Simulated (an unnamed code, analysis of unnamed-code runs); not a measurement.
**Charge state 0 of V_Si-V_C (Si site 2) axial in SiC (P6_3mc)**

Aim: the structure, spin and electronic states of V_Si-V_C (Si site 2) axial in SiC (P6_3mc) with charge 0. The model is a cell of 96 host atoms with 1 Si and 1 C taken out.

Main program and level: unnamed code; plane-wave PAW DFT, PBE; relaxation and single points of a defect supercell.

### Step 1. The structure

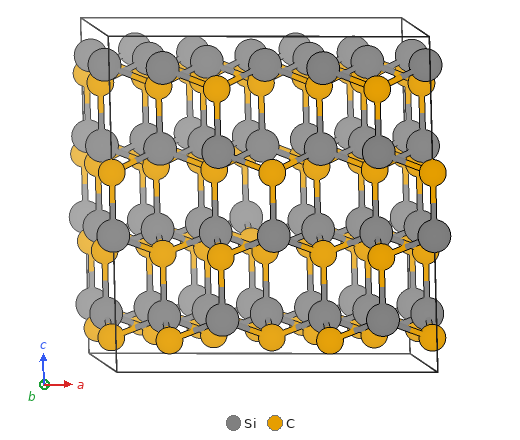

Start, viewed slightly off an axis; silicon grey, carbon orange. Some periodic images of atoms are drawn too.

The cell holds 94 atoms: 47 Si and 47 C. Its edges and angles: a = 10.718 Å, b = 10.718 Å, c = 10.129 Å, α = 90.0°, β = 90.0°, γ = 120.0°. It derives from SiC (space group P6_3mc). Nearest the centre at fractional (0.667, 0.500, 0.844): Si59 at 2.38 Å, Si83 at 2.38 Å, Si81 at 2.38 Å, C65 at 2.39 Å, C89 at 2.39 Å, C87 at 2.39 Å, C46 at 3.24 Å, C72 at 3.24 Å.

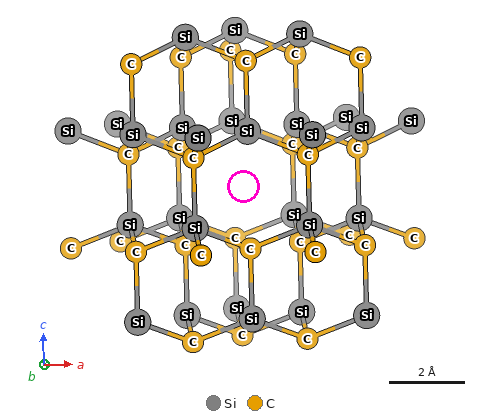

The atoms within 5 Å of the centre. A ring marks the centre wherever it is empty.

The host's dielectric constants go in as inputs: (7.02, 7.02, 7.32) for the electrons alone, (10.34, 10.34, 11.03) with the ions, from a response run on this crystal (DFPT, PBE) at that run's own cell.

The cell's shortest repeat is 10.1 Å.

Spin is on, and the cell's moment is fixed at 2 μB.

### Step 2. Relaxing the atoms, PBE

Each atom starts 0.05 Å or so off its site in a random direction: a symmetric start keeps its symmetry, and would miss off-centre moves and Jahn–Teller distortions. Forces are taken at the zone centre alone. The moment is locked at 2 μB to get this spin state; other moments, where tried, are runs of their own.

Contents of q0_M2.relax_smeared/input.yaml:

```yaml
crystal:
  lattice:
    - [4.64120669, 2.67960199, 0.0]
    - [-4.64120674, 2.6796019, 0.0]
    - [0.0, 0.0, 10.12919782]
  atoms:
    - { symbol: Si, position: [0.0, 0.0, 0.49984857] }
    - { symbol: Si, position: [0.33333333, 0.66666667, 0.49984857] }
    - { symbol: Si, position: [0.66666667, 0.33333333, 0.49984857] }
    - { symbol: Si, position: [0.0, 0.66666667, 0.24990381] }
    - { symbol: Si, position: [0.33333333, 0.33333333, 0.24990381] }
    - { symbol: Si, position: [0.66666667, 0.0, 0.24990381] }
    - { symbol: Si, position: [0.0, 0.33333333, 0.74990381] }
    - { symbol: Si, position: [0.33333333, 0.0, 0.74990381] }
    - { symbol: Si, position: [0.66666667, 0.66666667, 0.74990381] }
    - { symbol: Si, position: [0.0, 0.0, 0.99984857] }
    - { symbol: Si, position: [0.33333333, 0.66666667, 0.99984857] }
    - { symbol: Si, position: [0.66666667, 0.33333333, 0.99984857] }
    - { symbol: C, position: [0.0, 0.0, 0.18730338] }
    - { symbol: C, position: [0.33333333, 0.66666667, 0.18730338] }
    - { symbol: C, position: [0.66666667, 0.33333333, 0.18730338] }
    - { symbol: C, position: [0.0, 0.0, 0.68730338] }
    - { symbol: C, position: [0.33333333, 0.66666667, 0.68730338] }
    - { symbol: C, position: [0.66666667, 0.33333333, 0.68730338] }
    - { symbol: C, position: [0.0, 0.66666667, 0.43794423] }
    - { symbol: C, position: [0.33333333, 0.33333333, 0.43794423] }
    - { symbol: C, position: [0.66666667, 0.0, 0.43794423] }
    - { symbol: C, position: [0.0, 0.33333333, 0.93794423] }
    - { symbol: C, position: [0.33333333, 0.0, 0.93794423] }
    - { symbol: C, position: [0.66666667, 0.66666667, 0.93794423] }
  supercell: [2, 2, 1]
  defects: [{ vacancy: 79 }, { vacancy: 94 }]
basis:
  ecutwfc: 420
  xc_grid: 2
hamiltonian:
  xc: pbe
kpoints:
  mp_grid: { grid: [1, 1, 1] }
magnetization:
  spin_polarized: true
  initial_magnetization: 2
  spin_locking: { lock_magnetization: hard }
scf:
  occupations: { method: fermi_dirac, width: 0.01 }
  max_iter: 60
output:
  forces: true
  charged_corrections:
    epsilon: [7.02, 7.02, 7.32]
    static_epsilon: [10.34, 10.34, 11.03]
    defect_position: [0.666667, 0.5, 0.843928]
relax:
  f_tol: 0.01
  max_steps: 80
  random_displacement: { amplitude: 0.05, seed: 6171 }
checkpoint:
  write: "../q0_M2.relax_smeared.run"
  compress: false
  write_wavefunctions: true
  write_every: 100000
```

On the command line:

```
dft run input.yaml --threads 4 --pin off --max-ram 14131MiB --backend cpu --events-out ev --progress --plain --runs-dir out
```

Numbers of over 12 decimals in the logs are rounded to 6 here.

The log of the run:

```text
[... repeated set-up lines and file paths are left out, and long positions are rounded to six places ...]
Engine: dft, aarch64-unknown-linux-gnu
Pseudopotentials: kind: paw
Pseudopotential: Si, paw, valence charge 4, recommended cutoff 420 eV (normal), Si.paw
Pseudopotential: C, paw, valence charge 4, recommended cutoff 420 eV (normal), C.paw
Functional definition: PBE
  parameter kappa = 0.804
  parameter beta = 0.066725
  exchange = pbe_x(kappa = kappa, mu = beta*pi^2/3)
  correlation = pbe_c(beta = beta)
Crystal: 94 atoms, lattice volume = 1007.781 Å³
Basis set: ecut = 420 eV, 19671 PW (Γ), exchange–correlation on 144×144×144 points (8 copies of the dense FFT grid, shifted against one another)
Bands: 283, of which v1, the nominal top of the filled ones, is band 188 counted from 1 (187 counted from 0)
Symmetry: 1 space group operations
k-points: 1
Non-local potential: Si, projectors of the file, l = 0: 2, l = 1: 2, l = 2: 2
Non-local potential: C, projectors of the file, l = 0: 2, l = 1: 2, l = 2: 1
PAW form: soft (Blöchl's): semilocal exchange-correlation on the pseudo side does not see the compensation charge
PAW one-centre angular grid: Si, 110 points (default); XC on 64 Gauss nodes
PAW one-centre angular grid: C, 110 points (default); XC on 64 Gauss nodes
Initial density: superposition of atomic densities (chi_scale 0.1, normalization cell)
Starting moments: Σ|m| = 2 μB on 94 of 94 sites
Initial wavefunctions: pseudopotential atomic-orbital guess
Functional: x = pbe(κ = 0.804, μ = 0.219515), c = pbe(β = 0.066725)
SCF iter   1: F=—  HF=-41767.203008 eV  |F-HF|=—  |Δ(HF+E_count)|=         —  Δρ=7.46e-2 (↑7.46e-2 ↓7.46e-2)  dr2=2.87e2  dr2_m=2.47e-1  M=2.000 μB ∫|m|=2.020 μB  β_m=0.30  ethr=3.10e-3  ⟨swp⟩=6.0  Hψ=2580  notcnv=0  defer=67
preconditioner: auto → Resta (q_TF=auto, 2.315 Å⁻¹)  ε∞=4.3  [insulator: Δε(μ)=0.057 eV  Ē_g=12.555 eV  σ=0.010 eV  W_gap=0.89  n_scr=210 (ndim 8)  ℏωp=22.7 eV  f_vac=0.000  D(μ)=10.40/eV (n_scr^D=46)  ε∞_Penn≈4.3]
spin=Collinear: Resta preconditioning applied to the charge; magnetization (m = ρ↑ − ρ↓) channel mixes plain (no charge-response kernel on spin).
SCF iter   2: F=—  HF=-41707.718994 eV  |F-HF|=—  |Δ(HF+E_count)|=    5.95e1  Δρ=4.09e-2 (↑4.07e-2 ↓4.09e-2)  dr2=8.05e1  dr2_m=3.06e-1  M=2.000 μB ∫|m|=2.040 μB  β_m=0.46  ethr=3.10e-3  ⟨swp⟩=3.0  Hψ=1060  notcnv=0  defer=172
SCF iter   3: F=—  HF=-41685.878431 eV  |F-HF|=—  |Δ(HF+E_count)|=    2.18e1  Δρ=1.24e-2 (↑1.23e-2 ↓1.24e-2)  dr2=4.88e0  dr2_m=3.27e-2  M=2.000 μB ∫|m|=2.091 μB  β_m=0.54  ethr=3.10e-3  ⟨swp⟩=3.0  Hψ=1036  notcnv=0  defer=178
SCF iter   4: F=—  HF=-41685.288224 eV  |F-HF|=—  |Δ(HF+E_count)|=   5.90e-1  Δρ=5.65e-3 (↑5.49e-3 ↓5.65e-3)  dr2=9.37e-1  dr2_m=3.86e-3  M=2.000 μB ∫|m|=2.127 μB  β_m=0.65  ethr=1.30e-3  ⟨swp⟩=2.5  Hψ=815  notcnv=0  defer=178
SCF iter   5: F=—  HF=-41685.294556 eV  |F-HF|=—  |Δ(HF+E_count)|=   6.33e-3  Δρ=1.29e-3 (↑1.17e-3 ↓1.29e-3)  dr2=9.51e-2  dr2_m=2.02e-4  M=2.000 μB ∫|m|=2.158 μB  β_m=0.63  ethr=2.49e-4  ⟨swp⟩=2.0  Hψ=680  notcnv=0  defer=178
SCF iter   6: F=—  HF=-41685.298098 eV  |F-HF|=—  |Δ(HF+E_count)|=   3.54e-3  Δρ=6.59e-4 (↑4.92e-4 ↓6.59e-4)  dr2=1.52e-2  dr2_m=3.22e-4  M=2.000 μB ∫|m|=2.164 μB  β_m=0.71  ethr=2.53e-5  ⟨swp⟩=2.5  Hψ=692  notcnv=0  defer=178
SCF iter   7: F=—  HF=-41685.302508 eV  |F-HF|=—  |Δ(HF+E_count)|=   4.41e-3  Δρ=2.39e-4 (↑1.93e-4 ↓2.39e-4)  dr2=1.47e-3  dr2_m=7.04e-5  M=2.000 μB ∫|m|=2.168 μB  β_m=0.83  ethr=4.04e-6  ⟨swp⟩=2.5  Hψ=689  notcnv=0  defer=178
SCF iter   8: F=—  HF=-41685.304780 eV  |F-HF|=—  |Δ(HF+E_count)|=   2.27e-3  Δρ=6.55e-5 (↑6.55e-5 ↓5.92e-5)  dr2=2.12e-4  dr2_m=4.26e-6  M=2.000 μB ∫|m|=2.171 μB  β_m=0.82  ethr=3.92e-7  ⟨swp⟩=2.0  Hψ=953  notcnv=0  defer=178
SCF iter   9: F=—  HF=-41685.304803 eV  |F-HF|=—  |Δ(HF+E_count)|=   2.31e-5  Δρ=2.49e-5 (↑2.18e-5 ↓2.49e-5)  dr2=3.40e-5  dr2_m=3.56e-7  M=2.000 μB ∫|m|=2.172 μB  β_m=0.75  ethr=5.64e-8  ⟨swp⟩=3.0  Hψ=726  notcnv=0  defer=178
SCF iter  10: F=—  HF=-41685.304802 eV  |F-HF|=—  |Δ(HF+E_count)|=   1.68e-6  Δρ=8.79e-6 (↑6.71e-6 ↓8.79e-6)  dr2=3.16e-6  dr2_m=8.63e-8  M=2.000 μB ∫|m|=2.172 μB  β_m=0.79  ethr=9.03e-9  ⟨swp⟩=2.0  Hψ=676  notcnv=0  defer=178
SCF iter  11: F=-41685.304803 eV  HF=-41685.304803 eV  |F-HF|=1.19e-8  |Δ(HF+E_count)|=   1.00e-6  Δρ=3.02e-6 (↑2.60e-6 ↓3.02e-6)  dr2=3.81e-7  dr2_m=1.29e-8  M=2.000 μB ∫|m|=2.172 μB  ethr=6.65e-10  ⟨swp⟩=4.0  Hψ=1317  notcnv=0
SCF 1 converged in 11 iterations: F = -41685.304803 eV  dr2 = 3.81e-7
  greatest PAW one-centre occupation: 0.674 electrons in one spin orbital (limit 2), on the C atom at site 86 (counted from 0), in its partial waves of l = 0
relax step   1: F+E_penalty+E_count = -41685.30480255 eV  Δ(F+E_penalty+E_count) = +0.000e0 eV  max|allowed force component| = 2.726e0 eV/Å  Δτ_max = 0.0000 Å  (11 SCF iters, dr2 threshold 2.50e-6 eV, accepted)
[... the SCF cycles and remarks between the steps are left out from here to the last step ...]
relax step   2: F+E_penalty+E_count = -41687.70617009 eV  Δ(F+E_penalty+E_count) = -2.401e0 eV  max|allowed force component| = 1.348e0 eV/Å  Δτ_max = 0.0751 Å  (6 SCF iters, dr2 threshold 1.00e-4 eV, accepted)
relax step   3: F+E_penalty+E_count = -41688.58839851 eV  Δ(F+E_penalty+E_count) = -8.822e-1 eV  max|allowed force component| = 1.013e-1 eV/Å  Δτ_max = 0.0824 Å  (6 SCF iters, dr2 threshold 1.00e-4 eV, accepted)
relax step   4: F+E_penalty+E_count = -41688.59179066 eV  Δ(F+E_penalty+E_count) = -3.392e-3 eV  max|allowed force component| = 1.354e-1 eV/Å  Δτ_max = 0.0271 Å  (7 SCF iters, dr2 threshold 6.41e-7 eV, accepted)
relax step   5: F+E_penalty+E_count = -41688.59440401 eV  Δ(F+E_penalty+E_count) = -2.613e-3 eV  max|allowed force component| = 2.416e-2 eV/Å  Δτ_max = 0.0139 Å  (5 SCF iters, dr2 threshold 1.15e-6 eV, accepted)
SCF iter   1: F=—  HF=-41688.593740 eV  |F-HF|=—  |Δ(HF+E_count)|=         —  Δρ=8.85e-5 (↑7.52e-5 ↓8.85e-5)  dr2=3.40e-4  dr2_m=9.50e-6  M=2.000 μB ∫|m|=2.169 μB  β_m=0.30  ethr=2.57e-7  ⟨swp⟩=5.0  Hψ=1306  notcnv=0  defer=178
SCF iter   2: F=—  HF=-41688.593684 eV  |F-HF|=—  |Δ(HF+E_count)|=   5.58e-5  Δρ=5.93e-5 (↑5.04e-5 ↓5.93e-5)  dr2=1.27e-4  dr2_m=4.98e-6  M=2.000 μB ∫|m|=2.169 μB  β_m=0.56  ethr=9.06e-8  ⟨swp⟩=1.5  Hψ=653  notcnv=0  defer=178
SCF iter   3: F=—  HF=-41688.593673 eV  |F-HF|=—  |Δ(HF+E_count)|=   1.15e-5  Δρ=1.12e-5 (↑9.23e-6 ↓1.12e-5)  dr2=3.01e-6  dr2_m=2.50e-7  M=2.000 μB ∫|m|=2.170 μB  β_m=0.66  ethr=3.39e-8  ⟨swp⟩=2.0  Hψ=676  notcnv=0  defer=178
SCF iter   4: F=—  HF=-41688.594600 eV  |F-HF|=—  |Δ(HF+E_count)|=   9.28e-4  Δρ=3.69e-6 (↑3.01e-6 ↓3.69e-6)  dr2=5.30e-7  dr2_m=1.76e-8  M=2.000 μB ∫|m|=2.170 μB  β_m=0.68  ethr=8.01e-10  ⟨swp⟩=2.0  Hψ=740  notcnv=0  defer=178
iter 5 did not close the SCF: its close was put off for a magnetic moment that had not settled (scf_convergence_deferred on its scf_iter line)
SCF iter   5: F=-41688.594600 eV  HF=-41688.594600 eV  |F-HF|=1.46e-8  |Δ(HF+E_count)|=   2.56e-8  Δρ=1.23e-6 (↑9.30e-7 ↓1.23e-6)  dr2=6.02e-8  dr2_m=1.54e-9  M=2.000 μB ∫|m|=2.170 μB  β_m=0.72  ethr=2.66e-11  ⟨swp⟩=4.0  Hψ=1612  notcnv=0
SCF iter   6: F=-41688.594600 eV  HF=-41688.594600 eV  |F-HF|=1.60e-9  |Δ(HF+E_count)|=   8.44e-9  Δρ=3.77e-7 (↑3.65e-7 ↓3.77e-7)  dr2=6.77e-9  dr2_m=1.27e-10  M=2.000 μB ∫|m|=2.170 μB  ethr=1.60e-11  ⟨swp⟩=2.0  Hψ=1443  notcnv=0
SCF 6 converged in 6 iterations: F = -41688.594600 eV  dr2 = 6.77e-9
relax step   6: F+E_penalty+E_count = -41688.59460019 eV  Δ(F+E_penalty+E_count) = -1.962e-4 eV  max|allowed force component| = 3.225e-3 eV/Å  Δτ_max = 0.0021 Å  (6 SCF iters, accepted)
NSCF: frozen V_eff on 1 k-points
the band table was solved once a step of the walk had ended and its energy, with any forces and stress, was formed, with the checks that follow a solve (2739 applications of the Hamiltonian). They found nothing against the state; [...]
SCF converged after 6 iterations
Stability checked in part: among states of this total moment the steps that led to this state did not find it unstable. No probe was made; neither looks for a lower state of another moment (fixed_total_moment; see scf.lower_state_search)
Magnetization: 2.0000 μB (189.0000 up, 187.0000 down)
Absolute magnetization: 2.1729 μB (∫|ρ↑−ρ↓|, with the PAW one-centre terms)
Spin contamination: 0.0110 ħ² per cell (⟨S²⟩ above its minimum at these occupations)
Per-site moments (μB) at R_I (Å): [(-0.000164681, 0.781682), (-0.000164634, 0.781687), (8.809217496158114e-5, 0.780551), [... 91 left out ...]
Free energy (F): -41688.594600 eV
Harris-Foulkes:  -41688.594600 eV  (|F-HF|=1.60e-9)
Internal energy: -41688.594600 eV  (E = F + TS)
E sigma→0 (E₀):  -41688.594600 eV
Fermi energy:    9.984441 (↑ 10.327278, ↓ 9.813475) eV
--- Per-component energies (eV) ---
  E_band       = 1192.557266
  E_kinetic    = 6327.012486
  E_local      = -5442.856880  (includes V_loc(G=0)·N_el)
  E_nonlocal   = 2428.512105
  E_hartree    = 1711.388231
  E_xc         = -4938.845189
  E_vxc        = -5114.217904  (∫ρ·V_xc dr)
  E_paw        = -28764.054113  (= ΣΔE_a)
  E_vpaw       = -428.670024  (= ΣTr[D̂ρ^β])
  E_aug_tail   = 0.000572  (compensation charges beyond the density's cutoff)
  E_ewald      = -13009.751810
  E_smearing   = -0.000000  (= −TS)
  E_closure    = -0.000000  (closes the sum)
  Σ components = -41688.594600   (vs F -41688.594600, Δ=0.00e0)
--- Forces (eV/Å), atoms counted from 1 ---
  atom   1  Si     0.00037899     0.00000215     0.00038358
  atom   2  Si    -0.00018624    -0.00005154     0.00022459
  [... 43 atoms left out ...]
  atom  46  C     -0.00114943    -0.00241862     0.00048442
  [... 12 atoms left out ...]
  atom  59  Si    -0.00217801     0.00165294     0.00093424
  [... 5 atoms left out ...]
  atom  65  C     -0.00101590     0.00016757     0.00270145
  [... 4 atoms left out ...]
  atom  70  C     -0.00149490     0.00180106     0.00018693
  [... 1 atom left out ...]
  atom  72  C     -0.00225897     0.00011909     0.00031360
  [... 8 atoms left out ...]
  atom  81  Si     0.00148747     0.00025097     0.00108200
  [... 1 atom left out ...]
  atom  83  Si     0.00098140    -0.00083486     0.00087766
  [... 3 atoms left out ...]
  atom  87  C      0.00081843    -0.00001704     0.00255157
  [... 1 atom left out ...]
  atom  89  C     -0.00005398    -0.00164860     0.00278785
  [... 4 atoms left out ...]
  atom  94  C      0.00121264    -0.00283803     0.00022876
  max |Σ_I F_I| component: 1.20e-5 eV/Å
--- Band table (eV) ---
  k-point 0 ↑: bands = ["-6.2717", "-5.1122", "-5.0874", "-4.9407", [... 275 left out ...] "16.9939", "16.9941", "17.1056", "17.1151"]
  k-point 0 ↓: bands = ["-6.2583", "-5.0928", "-5.0754", "-4.9308", [... 275 left out ...] "17.0033", "17.0035", "17.1102", "17.1281"]
--- Relaxed structure (6 steps of the walk, 6 accepted, 0 SCFs on fresh bases) ---
  F+E_penalty+E_count = -41688.59460019 eV   max|allowed force component| = 3.225e-3 eV/Å
  atoms:
    - { symbol: Si, position: [0.000206, -0.000319, 0.500342] }
    - { symbol: Si, position: [0.168076, 0.333839, 0.500344] }
    [... 43 atoms left out ...]
    - { symbol: C, position: [-0.002535, 0.664124, 0.937638] }
    [... 12 atoms left out ...]
    - { symbol: Si, position: [0.667398, 0.333382, 1.002899] }
    [... 5 atoms left out ...]
    - { symbol: C, position: [0.667403, 0.322262, 0.682531] }
    [... 4 atoms left out ...]
    - { symbol: C, position: [0.501092, 0.170281, 0.937637] }
    [... 1 atom left out ...]
    - { symbol: C, position: [0.833706, 0.336588, 0.937636] }
    [... 8 atoms left out ...]
    - { symbol: Si, position: [0.500458, 0.500367, 1.002894] }
    [... 1 atom left out ...]
    - { symbol: Si, position: [0.834331, 0.667301, 1.002893] }
    [... 3 atoms left out ...]
    - { symbol: C, position: [0.489310, 0.500361, 0.682533] }
    [... 1 atom left out ...]
    - { symbol: C, position: [0.845504, 0.678463, 0.682529] }
    [... 4 atoms left out ...]
    - { symbol: C, position: [0.831169, 0.830436, 0.937638] }
```

Wall time 79 s (4 threads of Arm Neoverse V2, shared host); peak memory 1.8 GiB.

Relaxation path:

```
step  energy less that of the first step (eV)  largest force component (eV/Å)
   1                                   0.0000                          2.7264
   2                                  -2.4014                          1.3477
   3                                  -3.2836                          0.1013
   4                                  -3.2870                          0.1354
   5                                  -3.2896                          0.0242
   6                                  -3.2898                          0.0032
```

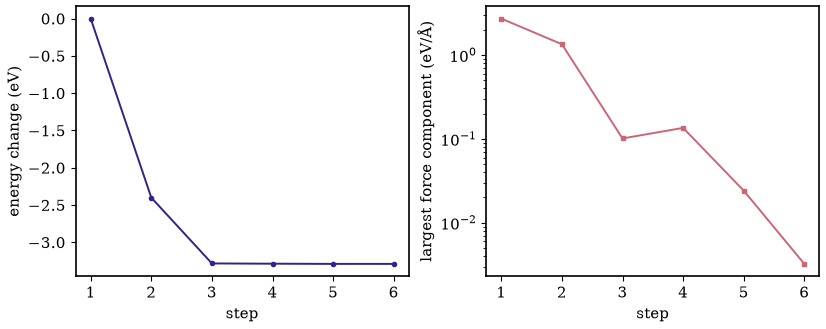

Energy and largest force along the relaxation.

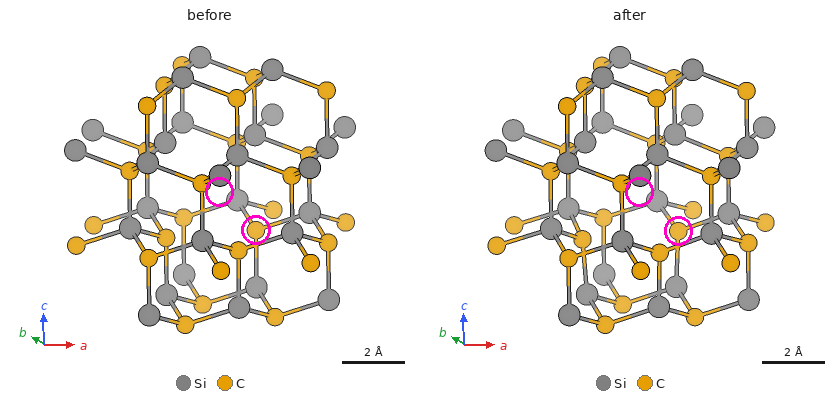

Before and after: the atoms that start within 5 Å of the centre. C89, which moves most, is ringed if it is among them. A ring with no atom in it marks the empty centre.

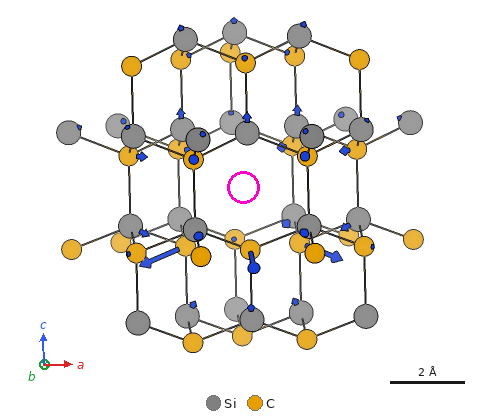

Displacements in the relaxation from the typed sites near the centre, exaggerated, the mean shift taken out; the longest in the cell stands for 0.13 Å. A ring marks the centre wherever it is empty.

The atoms that moved most (Å, from the sites as typed, ahead of the random displacement, the mean shift of all atoms taken out):

```
atom      dx      dy      dz  length
 C89   0.000   0.123  -0.047   0.131
 C65   0.106  -0.061  -0.047   0.131
 C87  -0.106  -0.061  -0.047   0.131
 C46  -0.003  -0.033  -0.002   0.033
 C24   0.027   0.019  -0.002   0.033
 C72  -0.030   0.014  -0.002   0.033
 C70  -0.027   0.019  -0.002   0.033
 C94   0.003  -0.033  -0.002   0.033
```

The largest force component ends at 0.0032 eV/Å, within the tolerance of 0.01 eV/Å. The energy fell by 3.29 eV, counted from the randomly displaced start.

Neighbours of the ideal centre at the end:

```
atom  distance (Å)
Si81         2.403
Si59         2.408
Si83         2.411
 C87         2.509
 C65         2.513
 C89         2.518
 C24         3.201
 C93         3.204
 C70         3.204
 Si9         3.209
 C94         3.211
 C72         3.211
Si79         3.213
Si55         3.213
 C46         3.214
Si80         3.219
```

(Part 1 of 2 ends here.)

[Logs are printed without paths, hosts, clocks, repeated set-up lines and the standing remarks that a program may print on its own settings, such as how far it seeks lower states.]

[Hosts, paths, dates, database ids (printed as entryN), source tags and the programs' standing remarks are cut or masked in the printed files.]

[A defect's name tells the site on which it was built; relaxed atoms can leave that site.]

[For some hosts the program warned that the k-mesh of the response run may be too coarse for force constants and the static dielectric constant; such warnings are not shown here.]
